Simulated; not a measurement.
The structure in question:

```xyz
12
Lattice="5.9300 0.0000 0.0000 0.0000 5.9300 0.0000 0.0000 0.0000 6.9800" Properties=species:S:1:pos:R:3 pbc="T T T"
Ge    0.4447    0.4447    0.0000
Ge    2.5202    3.4097    5.2350
Ge    5.4852    5.4852    3.4900
Ge    3.4097    2.5202    1.7450
Ge    0.9885    2.2237    1.7450
Ge    0.7412    3.9535    0.0000
Ge    4.9415    3.7062    5.2350
Ge    5.1887    1.9765    3.4900
Ge    3.9535    0.7412    6.9800
Ge    3.7062    4.9415    1.7450
Ge    1.9765    5.1887    3.4900
Ge    2.2237    0.9885    5.2350
```

Question: Before looking at a picture, describe the arrangement of atoms.

Answer: The element is germanium. Symmetry: P4_32_12 (No. 96), primitive tetragonal lattice. The cell holds twelve atoms. About every Ge there are four Ge at 2.44 to 2.55 Å. The bonds build a three-dimensional framework.

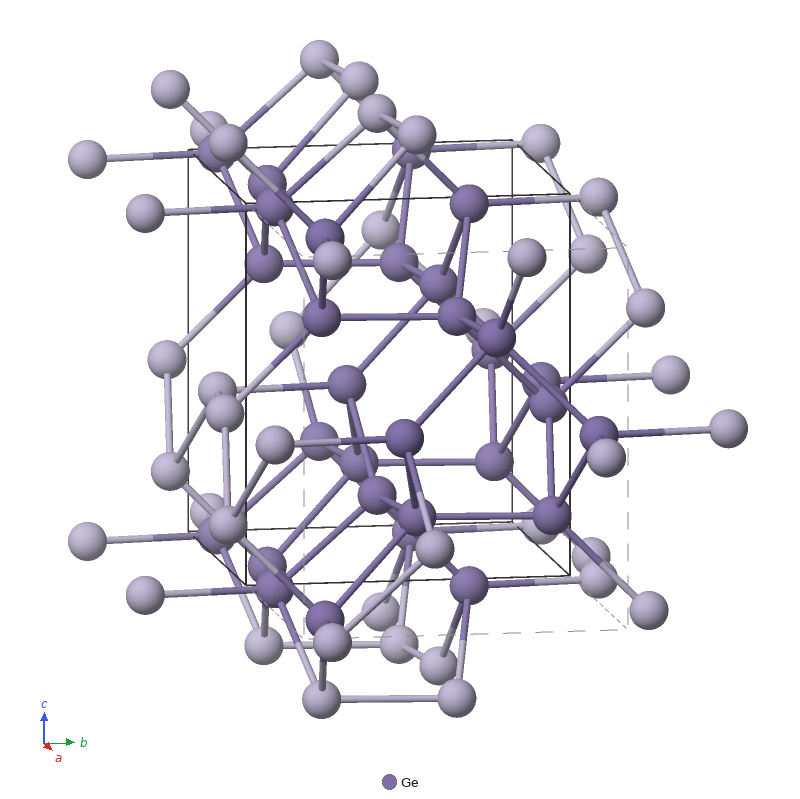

Crystal structure, ball-and-stick style, seen slightly off an axis. The drawing covers 2×1×1 cells, and the solid lines enclose one conventional unit cell. Bonds that leave the box are completed with the atoms at their other ends, in fainter colours.

The model was built from a structure as deposited in the Crystallography Open Database. Earlier steps of the study, as a rule a relaxation of our own, may have changed the cell and positions, so they can lie some per cent off the listed ones. A calculation with the program used it as input.

At this level of theory the run's own cell isn't at rest (forces up to 1.0 eV/Å), so its distances can differ from those at equilibrium, the more so the softer the solid.

Cost: a run of the r2SCAN single point behind this (12 atoms in its input) needed 26 s of wall time on 4 threads of Intel Xeon at 2.5 GHz (Skylake/Cascade Lake), with a peak memory of 1.3 GiB. Command: `dft run input.yaml --threads 4 --pin off --max-ram 10240MiB --backend cpu --events-out ev --progress --plain --runs-dir out`. The host was shared, and the program was a development build.
